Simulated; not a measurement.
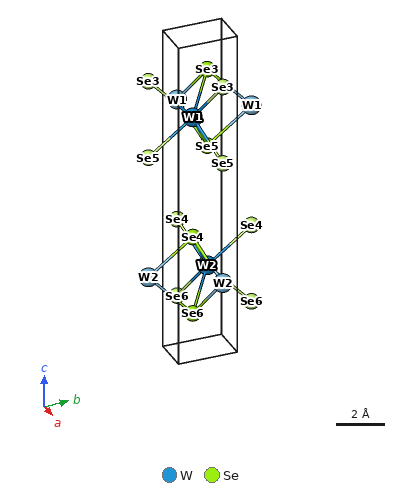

Fig. 1: The input geometry (ball-and-stick view of the cell of the calculation, seen slightly off an axis; neighbours outside the cell are drawn fainter; atoms are numbered from 1 in the order of the input). Near neighbours in the crystal (not all of them lie inside the picture): W has 6 Se at 2.54 Å; Se has 3 W at 2.54 Å.

## Geometry relaxation, with input and output: WSe2 (part 1 of 2)

System: WSe2 (6 atoms in the cell).
Method: DFT PBE, scalar-relativistic, plane waves, PAW, no spin polarisation.

The structure derives from a Materials Project entry. Figures and captions count atoms from 1; the log counts them from 0 in places.

**The input**
```yaml
crystal:
  lattice:
    - [3.31993292, 0.0, 0.0]
    - [-1.65996646, 2.87514625, 0.0]
    - [0.0, 0.0, 13.7371873]
  atoms:
    - { symbol: W, position: [0.66666667, 0.33333333, 0.75] }
    - { symbol: W, position: [0.33333333, 0.66666667, 0.25] }
    - { symbol: Se, position: [0.33333333, 0.66666667, 0.87100079] }
    - { symbol: Se, position: [0.66666667, 0.33333333, 0.37100079] }
    - { symbol: Se, position: [0.33333333, 0.66666667, 0.62899921] }
    - { symbol: Se, position: [0.66666667, 0.33333333, 0.12899921] }
basis:
  ecutwfc: 420
kpoints:
  mp_grid: { grid: [12, 12, 2] }
hamiltonian:
  xc: pbe
scf:
  occupations: { method: gaussian, width: 0.02 }
output:
  forces: true
  stress: true
  eigenvalues: true
relax:
  adjacent_minimum: "off"
  f_tol: 0.005
  max_steps: 80
  cell: { stress_tol: 0.05 }
```

Machine: 4 threads of Arm Neoverse V2, 24 GiB of memory available, shared host.

Launch command:
```bash
dft run input.yaml --threads 4 --pin off --max-ram 8192MiB --backend cpu --events-out ev --progress --plain --runs-dir out
```

**What the program printed**
```
Engine: dft, aarch64-unknown-linux-gnu
Pseudopotentials: kind: paw
Pseudopotential: W, paw, valence charge 14, recommended cutoff 420 eV (normal), W.paw
Pseudopotential: Se, paw, valence charge 16, recommended cutoff 420 eV (normal), Se.paw
Functional definition: PBE
  parameter kappa = 0.804
  parameter beta = 0.06672455060314922
  exchange = pbe_x(kappa = kappa, mu = beta*pi^2/3)
  correlation = pbe_c(beta = beta)
Crystal: 6 atoms, lattice volume = 131.125 Å³
Basis set: ecut = 420 eV, 2589 PW (Γ), exchange–correlation on 48×48×192 points (8 copies of the dense FFT grid, shifted against one another)
Bands: 56, of which v1, the nominal top of the filled ones, is band 46 counted from 1 (45 counted from 0)
Symmetry: 24 space group operations
Space group: P63/mmc (ITA 194), of the structure as read, at distance tolerance 5.1e-5 Å
k-points: 38 of 288
Non-local potential: W, projectors of the file, l = 0: 3, l = 1: 2, l = 2: 2, l = 3: 1
Non-local potential: Se, projectors of the file, l = 0: 2, l = 1: 2, l = 2: 3, l = 3: 1
PAW form: soft (Blöchl's): semilocal exchange-correlation on the pseudo side does not see the compensation charge
PAW one-centre angular grid: W, 590 points (default); XC on 64 Gauss nodes
PAW one-centre angular grid: Se, 590 points (default); XC on 64 Gauss nodes
Initial density: superposition of atomic densities (neutral atoms: chi_scale 0, normalization atom), corrected by the library's trained network
Initial wavefunctions: pseudopotential atomic-orbital guess
Functional: x = pbe(κ = 0.804, μ = 0.2195149727645171), c = pbe(β = 0.06672455060314922)
SCF iter   1: F=—  HF=-42649.288578 eV  |F-HF|=—  |Δ(HF+E_count)|=         —  Δρ=4.29e-3  dr2=1.12e-2  ethr=1.77e-3  ⟨swp⟩=6.4  Hψ=7872  notcnv=0  defer=4
preconditioner: auto → Resta (q_TF=auto, 2.572 Å⁻¹)  ε∞=5.8  [insulator: Δε(μ)=1.216 eV  Ē_g=8.870 eV  σ=0.020 eV  W_gap=1.00  n_scr=40 (ndim 8)  ℏωp=19.5 eV  f_vac=0.124  D(μ)=0.00/eV (n_scr^D=0)  ε∞_Penn≈5.8]
SCF iter   2: F=—  HF=-42649.296594 eV  |F-HF|=—  |Δ(HF+E_count)|=   8.02e-3  Δρ=2.44e-3  dr2=2.40e-3  ethr=1.22e-5  ⟨swp⟩=2.0  Hψ=3358  notcnv=0  defer=107
SCF iter   3: F=—  HF=-42649.300699 eV  |F-HF|=—  |Δ(HF+E_count)|=   4.10e-3  Δρ=7.16e-4  dr2=9.31e-4  ethr=2.61e-6  ⟨swp⟩=2.0  Hψ=3058  notcnv=0  defer=107
SCF iter   4: F=—  HF=-42649.300901 eV  |F-HF|=—  |Δ(HF+E_count)|=   2.03e-4  Δρ=1.21e-4  dr2=2.55e-5  ethr=1.01e-6  ⟨swp⟩=2.0  Hψ=2548  notcnv=0  defer=107
SCF iter   5: F=—  HF=-42649.300919 eV  |F-HF|=—  |Δ(HF+E_count)|=   1.72e-5  Δρ=4.81e-5  dr2=6.88e-6  ethr=2.78e-8  ⟨swp⟩=2.0  Hψ=3693  notcnv=0  defer=107
SCF iter   6: F=—  HF=-42649.300922 eV  |F-HF|=—  |Δ(HF+E_count)|=   2.90e-6  Δρ=1.98e-5  dr2=1.30e-6  ethr=7.48e-9  ⟨swp⟩=2.0  Hψ=3678  notcnv=0  defer=107
SCF iter   7: F=-42649.300922 eV  HF=-42649.300922 eV  |F-HF|=7.34e-8  |Δ(HF+E_count)|=   4.77e-7  Δρ=5.98e-6  dr2=5.17e-8  ethr=1.09e-10  ⟨swp⟩=8.7  Hψ=9460  notcnv=0
SCF 1 converged in 7 iterations: F = -42649.300922 eV  dr2 = 5.17e-8
  greatest PAW one-centre occupation: 1.000 electrons in one spin orbital (limit 2), on the Se atom at site 5 (counted from 0), in its partial waves of l = 2
relax step   1: F+E_penalty+E_count = -42649.30092206 eV  Δ(F+E_penalty+E_count) = +0.000e0 eV  max|allowed force component| = 2.554e-1 eV/Å  Δτ_max = 0.0000 Å  P = +1.607 GPa  Ω = 131.125 Å³  (7 SCF iters, dr2 threshold 1.00e-7 eV, accepted)
Crystal: 6 atoms, lattice volume = 133.745 Å³
Basis set: ecut = 420 eV, 2627 PW (Γ), exchange–correlation on 48×48×192 points (8 copies of the dense FFT grid, shifted against one another)
Initial density: handed on by an earlier stage of this run
Initial wavefunctions: those handed on with the density
iter 1 solved again at ethr=1.39e-5 eV; its pass at ethr=3.10e-3 eV (dr2=1.27e-2 eV) is discarded
SCF iter   1: F=—  HF=-42649.306141 eV  |F-HF|=—  |Δ(HF+E_count)|=         —  Δρ=2.11e-3  dr2=1.24e-2  ethr=1.39e-5  ⟨swp⟩=2.6  Hψ=10807  notcnv=0
preconditioner: auto → Resta (q_TF=auto, 2.563 Å⁻¹)  ε∞=5.9  [insulator: Δε(μ)=1.245 eV  Ē_g=8.746 eV  σ=0.020 eV  W_gap=1.00  n_scr=40 (ndim 8)  ℏωp=19.3 eV  f_vac=0.141  D(μ)=0.00/eV (n_scr^D=0)  ε∞_Penn≈5.9]
SCF iter   2: F=—  HF=-42649.304394 eV  |F-HF|=—  |Δ(HF+E_count)|=   1.75e-3  Δρ=1.02e-3  dr2=1.46e-3  ethr=1.34e-5  ⟨swp⟩=2.0  Hψ=2687  notcnv=0
SCF iter   3: F=—  HF=-42649.304203 eV  |F-HF|=—  |Δ(HF+E_count)|=   1.91e-4  Δρ=5.49e-4  dr2=4.67e-4  ethr=1.59e-6  ⟨swp⟩=1.7  Hψ=2514  notcnv=0
SCF iter   4: F=—  HF=-42649.304163 eV  |F-HF|=—  |Δ(HF+E_count)|=   4.07e-5  Δρ=1.05e-4  dr2=2.09e-5  ethr=5.07e-7  ⟨swp⟩=2.6  Hψ=3399  notcnv=0
SCF iter   5: F=—  HF=-42649.304166 eV  |F-HF|=—  |Δ(HF+E_count)|=   3.83e-6  Δρ=5.98e-5  dr2=6.01e-6  ethr=2.27e-8  ⟨swp⟩=2.0  Hψ=3787  notcnv=0
SCF iter   6: F=-42649.304175 eV  HF=-42649.304174 eV  |F-HF|=8.89e-7  |Δ(HF+E_count)|=   7.23e-6  Δρ=1.39e-5  dr2=4.32e-7  ethr=6.52e-10  ⟨swp⟩=4.2  Hψ=9396  notcnv=0
SCF 2 converged in 6 iterations: F = -42649.304175 eV  dr2 = 4.32e-7
relax step   2: F+E_penalty+E_count = -42649.30417453 eV  Δ(F+E_penalty+E_count) = -3.252e-3 eV  max|allowed force component| = 3.381e-1 eV/Å  Δτ_max = 0.0001 Å  P = -1.116 GPa  Ω = 133.745 Å³  energy of the carried Pulay correction = -4.331e-4 eV  (6 SCF iters, dr2 threshold 6.00e-7 eV, accepted)
Crystal: 6 atoms, lattice volume = 135.961 Å³
Basis set: ecut = 420 eV, 2711 PW (Γ), exchange–correlation on 48×48×192 points (8 copies of the dense FFT grid, shifted against one another)
iter 1 solved again at ethr=8.78e-6 eV; its pass at ethr=3.10e-3 eV (dr2=8.07e-3 eV) is discarded
SCF iter   1: F=—  HF=-42649.322090 eV  |F-HF|=—  |Δ(HF+E_count)|=         —  Δρ=2.31e-3  dr2=7.30e-3  ethr=8.78e-6  ⟨swp⟩=2.4  Hψ=9955  notcnv=0
preconditioner: auto → Resta (q_TF=auto, 2.556 Å⁻¹)  ε∞=5.8  [insulator: Δε(μ)=1.334 eV  Ē_g=8.765 eV  σ=0.020 eV  W_gap=1.00  n_scr=52 (ndim 8)  ℏωp=19.1 eV  f_vac=0.155  D(μ)=0.00/eV (n_scr^D=0)  ε∞_Penn≈5.8]
SCF iter   2: F=—  HF=-42649.320637 eV  |F-HF|=—  |Δ(HF+E_count)|=   1.45e-3  Δρ=1.26e-3  dr2=2.27e-3  ethr=7.93e-6  ⟨swp⟩=2.0  Hψ=2728  notcnv=0
SCF iter   3: F=—  HF=-42649.320306 eV  |F-HF|=—  |Δ(HF+E_count)|=   3.31e-4  Δρ=2.62e-4  dr2=1.30e-4  ethr=2.47e-6  ⟨swp⟩=3.0  Hψ=4030  notcnv=0
SCF iter   4: F=—  HF=-42649.320327 eV  |F-HF|=—  |Δ(HF+E_count)|=   2.12e-5  Δρ=1.61e-4  dr2=7.62e-5  ethr=1.41e-7  ⟨swp⟩=3.0  Hψ=3910  notcnv=0
SCF iter   5: F=—  HF=-42649.320325 eV  |F-HF|=—  |Δ(HF+E_count)|=   2.07e-6  Δρ=5.16e-5  dr2=1.13e-5  ethr=8.28e-8  ⟨swp⟩=2.3  Hψ=3004  notcnv=0
SCF iter   6: F=—  HF=-42649.320327 eV  |F-HF|=—  |Δ(HF+E_count)|=   2.62e-6  Δρ=1.83e-5  dr2=8.15e-7  ethr=1.23e-8  ⟨swp⟩=2.0  Hψ=2740  notcnv=0
SCF iter   7: F=-42649.320329 eV  HF=-42649.320329 eV  |F-HF|=6.45e-8  |Δ(HF+E_count)|=   1.44e-6  Δρ=1.20e-5  dr2=2.35e-7  ethr=6.52e-10  ⟨swp⟩=6.5  Hψ=9099  notcnv=0
SCF 3 converged in 7 iterations: F = -42649.320329 eV  dr2 = 2.35e-7
  greatest PAW one-centre occupation: 1.000 electrons in one spin orbital (limit 2), on the Se atom at site 4 (counted from 0), in its partial waves of l = 2
relax step   3: F+E_penalty+E_count = -42649.32032880 eV  Δ(F+E_penalty+E_count) = -1.615e-2 eV  max|allowed force component| = 3.995e-2 eV/Å  Δτ_max = 0.0359 Å  P = -0.336 GPa  Ω = 135.961 Å³  energy of the carried Pulay correction = -7.929e-4 eV  (7 SCF iters, dr2 threshold 6.00e-7 eV, accepted)
Crystal: 6 atoms, lattice volume = 137.012 Å³
Basis set: ecut = 420 eV, 2735 PW (Γ), exchange–correlation on 48×48×192 points (8 copies of the dense FFT grid, shifted against one another)
iter 1 solved again at ethr=2.49e-6 eV; its pass at ethr=3.10e-3 eV (dr2=2.29e-3 eV) is discarded
SCF iter   1: F=—  HF=-42649.324306 eV  |F-HF|=—  |Δ(HF+E_count)|=         —  Δρ=1.53e-3  dr2=2.42e-3  ethr=2.49e-6  ⟨swp⟩=2.5  Hψ=10351  notcnv=0
preconditioner: auto → Resta (q_TF=auto, 2.553 Å⁻¹)  ε∞=5.7  [insulator: Δε(μ)=1.381 eV  Ē_g=8.796 eV  σ=0.020 eV  W_gap=1.00  n_scr=52 (ndim 8)  ℏωp=19.0 eV  f_vac=0.164  D(μ)=0.00/eV (n_scr^D=0)  ε∞_Penn≈5.7]
SCF iter   2: F=—  HF=-42649.323894 eV  |F-HF|=—  |Δ(HF+E_count)|=   4.12e-4  Δρ=7.92e-4  dr2=6.36e-4  ethr=2.49e-6  ⟨swp⟩=2.4  Hψ=2665  notcnv=0
SCF iter   3: F=—  HF=-42649.323864 eV  |F-HF|=—  |Δ(HF+E_count)|=   3.04e-5  Δρ=2.87e-4  dr2=1.94e-4  ethr=6.92e-7  ⟨swp⟩=3.0  Hψ=4054  notcnv=0
SCF iter   4: F=—  HF=-42649.323820 eV  |F-HF|=—  |Δ(HF+E_count)|=   4.34e-5  Δρ=1.01e-4  dr2=1.89e-5  ethr=2.10e-7  ⟨swp⟩=2.3  Hψ=2545  notcnv=0
SCF iter   5: F=—  HF=-42649.323830 eV  |F-HF|=—  |Δ(HF+E_count)|=   9.55e-6  Δρ=2.53e-5  dr2=2.61e-6  ethr=2.05e-8  ⟨swp⟩=2.0  Hψ=3733  notcnv=0
SCF iter   6: F=—  HF=-42649.323830 eV  |F-HF|=—  |Δ(HF+E_count)|=   6.31e-7  Δρ=1.57e-5  dr2=9.32e-7  ethr=6.52e-10  ⟨swp⟩=6.4  Hψ=8979  notcnv=0
SCF iter   7: F=-42649.323832 eV  HF=-42649.323831 eV  |F-HF|=3.39e-8  |Δ(HF+E_count)|=   1.05e-6  Δρ=4.74e-6  dr2=3.53e-8  ethr=6.52e-10  ⟨swp⟩=6.3  Hψ=7925  notcnv=0
SCF 4 converged in 7 iterations: F = -42649.323832 eV  dr2 = 3.53e-8
relax step   4: F+E_penalty+E_count = -42649.32383152 eV  Δ(F+E_penalty+E_count) = -3.503e-3 eV  max|allowed force component| = 3.943e-2 eV/Å  Δτ_max = 0.0214 Å  P = +0.274 GPa  Ω = 137.012 Å³  energy of the carried Pulay correction = -9.614e-4 eV  (7 SCF iters, dr2 threshold 6.00e-7 eV, accepted)
Crystal: 6 atoms, lattice volume = 139.871 Å³
Basis set: ecut = 420 eV, 2785 PW (Γ), exchange–correlation on 48×48×192 points (8 copies of the dense FFT grid, shifted against one another)
iter 1 solved again at ethr=7.66e-6 eV; its pass at ethr=3.10e-3 eV (dr2=7.04e-3 eV) is discarded
SCF iter   1: F=—  HF=-42649.327849 eV  |F-HF|=—  |Δ(HF+E_count)|=         —  Δρ=2.17e-3  dr2=6.53e-3  ethr=7.66e-6  ⟨swp⟩=2.8  Hψ=11122  notcnv=0
preconditioner: auto → Resta (q_TF=auto, 2.544 Å⁻¹)  ε∞=5.6  [insulator: Δε(μ)=1.408 eV  Ē_g=8.779 eV  σ=0.020 eV  W_gap=1.00  n_scr=52 (ndim 8)  ℏωp=18.8 eV  f_vac=0.181  D(μ)=0.00/eV (n_scr^D=0)  ε∞_Penn≈5.6]
SCF iter   2: F=—  HF=-42649.326773 eV  |F-HF|=—  |Δ(HF+E_count)|=   1.08e-3  Δρ=1.22e-3  dr2=1.82e-3  ethr=7.09e-6  ⟨swp⟩=2.0  Hψ=2736  notcnv=0
SCF iter   3: F=—  HF=-42649.326689 eV  |F-HF|=—  |Δ(HF+E_count)|=   8.38e-5  Δρ=4.15e-4  dr2=6.18e-4  ethr=1.98e-6  ⟨swp⟩=3.0  Hψ=4037  notcnv=0
SCF iter   4: F=—  HF=-42649.326640 eV  |F-HF|=—  |Δ(HF+E_count)|=   4.84e-5  Δρ=1.74e-4  dr2=6.31e-5  ethr=6.71e-7  ⟨swp⟩=2.0  Hψ=2341  notcnv=0
SCF iter   5: F=—  HF=-42649.326649 eV  |F-HF|=—  |Δ(HF+E_count)|=   8.92e-6  Δρ=5.11e-5  dr2=1.03e-5  ethr=6.86e-8  ⟨swp⟩=2.0  Hψ=3720  notcnv=0
SCF iter   6: F=—  HF=-42649.326650 eV  |F-HF|=—  |Δ(HF+E_count)|=   4.44e-7  Δρ=2.79e-5  dr2=2.76e-6  ethr=1.11e-8  ⟨swp⟩=2.0  Hψ=3780  notcnv=0
SCF iter   7: F=-42649.326652 eV  HF=-42649.326652 eV  |F-HF|=4.70e-8  |Δ(HF+E_count)|=   2.69e-6  Δρ=1.70e-5  dr2=4.60e-7  ethr=6.52e-10  ⟨swp⟩=3.9  Hψ=9231  notcnv=0
SCF 5 converged in 7 iterations: F = -42649.326652 eV  dr2 = 4.60e-7
relax step   5: F+E_penalty+E_count = -42649.32665232 eV  Δ(F+E_penalty+E_count) = -2.821e-3 eV  max|allowed force component| = 4.514e-3 eV/Å  Δτ_max = 0.0302 Å  P = +0.015 GPa  Ω = 139.871 Å³  energy of the carried Pulay correction = -1.413e-3 eV  (7 SCF iters, dr2 threshold 6.00e-7 eV, accepted)
Crystal: 6 atoms, lattice volume = 142.424 Å³
Basis set: ecut = 420 eV, 2821 PW (Γ), exchange–correlation on 48×48×192 points (8 copies of the dense FFT grid, shifted against one another)
iter 1 solved again at ethr=6.53e-6 eV; its pass at ethr=3.10e-3 eV (dr2=6.01e-3 eV) is discarded
SCF iter   1: F=—  HF=-42649.328423 eV  |F-HF|=—  |Δ(HF+E_count)|=         —  Δρ=2.09e-3  dr2=5.52e-3  ethr=6.53e-6  ⟨swp⟩=2.8  Hψ=11070  notcnv=0
preconditioner: auto → Resta (q_TF=auto, 2.537 Å⁻¹)  ε∞=5.5  [insulator: Δε(μ)=1.443 eV  Ē_g=8.778 eV  σ=0.020 eV  W_gap=1.00  n_scr=54 (ndim 8)  ℏωp=18.7 eV  f_vac=0.194  D(μ)=0.00/eV (n_scr^D=0)  ε∞_Penn≈5.5]
SCF iter   2: F=—  HF=-42649.327458 eV  |F-HF|=—  |Δ(HF+E_count)|=   9.66e-4  Δρ=1.17e-3  dr2=1.73e-3  ethr=6.00e-6  ⟨swp⟩=2.0  Hψ=2728  notcnv=0
SCF iter   3: F=—  HF=-42649.327340 eV  |F-HF|=—  |Δ(HF+E_count)|=   1.18e-4  Δρ=2.98e-4  dr2=2.37e-4  ethr=1.88e-6  ⟨swp⟩=2.1  Hψ=3892  notcnv=0
SCF iter   4: F=—  HF=-42649.327339 eV  |F-HF|=—  |Δ(HF+E_count)|=   5.60e-7  Δρ=1.55e-4  dr2=6.87e-5  ethr=2.58e-7  ⟨swp⟩=2.0  Hψ=2630  notcnv=0
SCF iter   5: F=—  HF=-42649.327389 eV  |F-HF|=—  |Δ(HF+E_count)|=   4.98e-5  Δρ=6.23e-5  dr2=1.13e-5  ethr=7.47e-8  ⟨swp⟩=2.9  Hψ=3858  notcnv=0
SCF iter   6: F=—  HF=-42649.327387 eV  |F-HF|=—  |Δ(HF+E_count)|=   2.07e-6  Δρ=2.10e-5  dr2=2.00e-6  ethr=1.23e-8  ⟨swp⟩=2.0  Hψ=3799  notcnv=0
SCF iter   7: F=—  HF=-42649.327388 eV  |F-HF|=—  |Δ(HF+E_count)|=   6.05e-7  Δρ=8.78e-6  dr2=1.67e-7  ethr=2.17e-9  ⟨swp⟩=2.1  Hψ=3802  notcnv=0
SCF iter   8: F=-42649.327388 eV  HF=-42649.327388 eV  |F-HF|=2.20e-8  |Δ(HF+E_count)|=   2.57e-7  Δρ=1.77e-6  dr2=6.76e-9  ethr=1.71e-11  ⟨swp⟩=3.3  Hψ=8727  notcnv=0
SCF 6 converged in 8 iterations: F = -42649.327388 eV  dr2 = 6.76e-9
relax step   6: F+E_penalty+E_count = -42649.32738784 eV  Δ(F+E_penalty+E_count) = -7.355e-4 eV  max|allowed force component| = 2.355e-2 eV/Å  Δτ_max = 0.0299 Å  P = +0.114 GPa  Ω = 142.424 Å³  energy of the carried Pulay correction = -1.809e-3 eV  (8 SCF iters, dr2 threshold 1.57e-8 eV, accepted)
Crystal: 6 atoms, lattice volume = 143.013 Å³
Basis set: ecut = 420 eV, 2823 PW (Γ), exchange–correlation on 48×48×192 points (8 copies of the dense FFT grid, shifted against one another)
iter 1 solved again at ethr=3.23e-7 eV; its pass at ethr=3.10e-3 eV (dr2=2.97e-4 eV) is discarded
SCF iter   1: F=—  HF=-42649.327475 eV  |F-HF|=—  |Δ(HF+E_count)|=         —  Δρ=3.81e-4  dr2=2.58e-4  ethr=3.23e-7  ⟨swp⟩=3.0  Hψ=10406  notcnv=0
preconditioner: auto → Resta (q_TF=auto, 2.535 Å⁻¹)  ε∞=5.5  [insulator: Δε(μ)=1.446 eV  Ē_g=8.774 eV  σ=0.020 eV  W_gap=1.00  n_scr=54 (ndim 8)  ℏωp=18.6 eV  f_vac=0.195  D(μ)=0.00/eV (n_scr^D=0)  ε∞_Penn≈5.5]
SCF iter   2: F=—  HF=-42649.327436 eV  |F-HF|=—  |Δ(HF+E_count)|=   3.94e-5  Δρ=2.17e-4  dr2=5.96e-5  ethr=2.81e-7  ⟨swp⟩=2.0  Hψ=2309  notcnv=0
SCF iter   3: F=—  HF=-42649.327456 eV  |F-HF|=—  |Δ(HF+E_count)|=   2.01e-5  Δρ=8.01e-5  dr2=2.39e-5  ethr=6.48e-8  ⟨swp⟩=2.1  Hψ=2872  notcnv=0
SCF iter   4: F=—  HF=-42649.327455 eV  |F-HF|=—  |Δ(HF+E_count)|=   9.62e-7  Δρ=3.15e-5  dr2=2.21e-6  ethr=2.59e-8  ⟨swp⟩=2.9  Hψ=3626  notcnv=0
SCF iter   5: F=—  HF=-42649.327456 eV  |F-HF|=—  |Δ(HF+E_count)|=   1.07e-6  Δρ=8.79e-6  dr2=3.85e-7  ethr=2.40e-9  ⟨swp⟩=2.0  Hψ=3794  notcnv=0
SCF iter   6: F=-42649.327456 eV  HF=-42649.327456 eV  |F-HF|=6.35e-8  |Δ(HF+E_count)|=   3.11e-8  Δρ=5.74e-6  dr2=1.05e-7  ethr=1.22e-10  ⟨swp⟩=5.6  Hψ=8260  notcnv=0
SCF 7 converged in 6 iterations: F = -42649.327456 eV  dr2 = 1.05e-7
relax step   7: F+E_penalty+E_count = -42649.32745636 eV  Δ(F+E_penalty+E_count) = -6.852e-5 eV  max|allowed force component| = 6.746e-3 eV/Å  Δτ_max = 0.0047 Å  P = -0.022 GPa  Ω = 143.013 Å³  energy of the carried Pulay correction = -1.899e-3 eV  (6 SCF iters, dr2 threshold 1.12e-7 eV, accepted)
Crystal: 6 atoms, lattice volume = 143.689 Å³
iter 1 solved again at ethr=4.91e-7 eV; its pass at ethr=3.10e-3 eV (dr2=4.52e-4 eV) is discarded
SCF iter   1: F=—  HF=-42649.327462 eV  |F-HF|=—  |Δ(HF+E_count)|=         —  Δρ=5.45e-4  dr2=3.90e-4  ethr=4.91e-7  ⟨swp⟩=3.0  Hψ=10467  notcnv=0
preconditioner: auto → Resta (q_TF=auto, 2.533 Å⁻¹)  ε∞=5.5  [insulator: Δε(μ)=1.454 eV  Ē_g=8.774 eV  σ=0.020 eV  W_gap=1.00  n_scr=54 (ndim 8)  ℏωp=18.6 eV  f_vac=0.200  D(μ)=0.00/eV (n_scr^D=0)  ε∞_Penn≈5.5]
SCF iter   2: F=—  HF=-42649.327393 eV  |F-HF|=—  |Δ(HF+E_count)|=   6.88e-5  Δρ=3.02e-4  dr2=1.20e-4  ethr=4.24e-7  ⟨swp⟩=2.0  Hψ=2260  notcnv=0
SCF iter   3: F=—  HF=-42649.327382 eV  |F-HF|=—  |Δ(HF+E_count)|=   1.09e-5  Δρ=7.92e-5  dr2=1.87e-5  ethr=1.31e-7  ⟨swp⟩=2.8  Hψ=3562  notcnv=0
SCF iter   4: F=—  HF=-42649.327406 eV  |F-HF|=—  |Δ(HF+E_count)|=   2.37e-5  Δρ=4.06e-5  dr2=4.73e-6  ethr=2.03e-8  ⟨swp⟩=2.1  Hψ=2609  notcnv=0
SCF iter   5: F=—  HF=-42649.327395 eV  |F-HF|=—  |Δ(HF+E_count)|=   1.08e-5  Δρ=1.65e-5  dr2=8.57e-7  ethr=5.14e-9  ⟨swp⟩=2.9  Hψ=3887  notcnv=0
SCF iter   6: F=—  HF=-42649.327395 eV  |F-HF|=—  |Δ(HF+E_count)|=   4.22e-7  Δρ=5.22e-6  dr2=1.43e-7  ethr=9.32e-10  ⟨swp⟩=2.0  Hψ=3794  notcnv=0
SCF iter   7: F=—  HF=-42649.327396 eV  |F-HF|=—  |Δ(HF+E_count)|=   4.20e-8  Δρ=2.06e-6  dr2=1.13e-8  ethr=1.56e-10  ⟨swp⟩=2.1  Hψ=3802  notcnv=0
SCF iter   8: F=-42649.327396 eV  HF=-42649.327396 eV  |F-HF|=1.41e-9  |Δ(HF+E_count)|=   1.92e-8  Δρ=4.51e-7  dr2=4.29e-10  ethr=3.09e-12  ⟨swp⟩=5.0  Hψ=8007  notcnv=0
SCF 8 converged in 8 iterations: F = -42649.327396 eV  dr2 = 4.29e-10
```

Cost: the PBE cell relaxation behind this (6 atoms in its input) took 33 s on 4 threads of Arm Neoverse V2. The machine was shared with other jobs. The program was a development build.
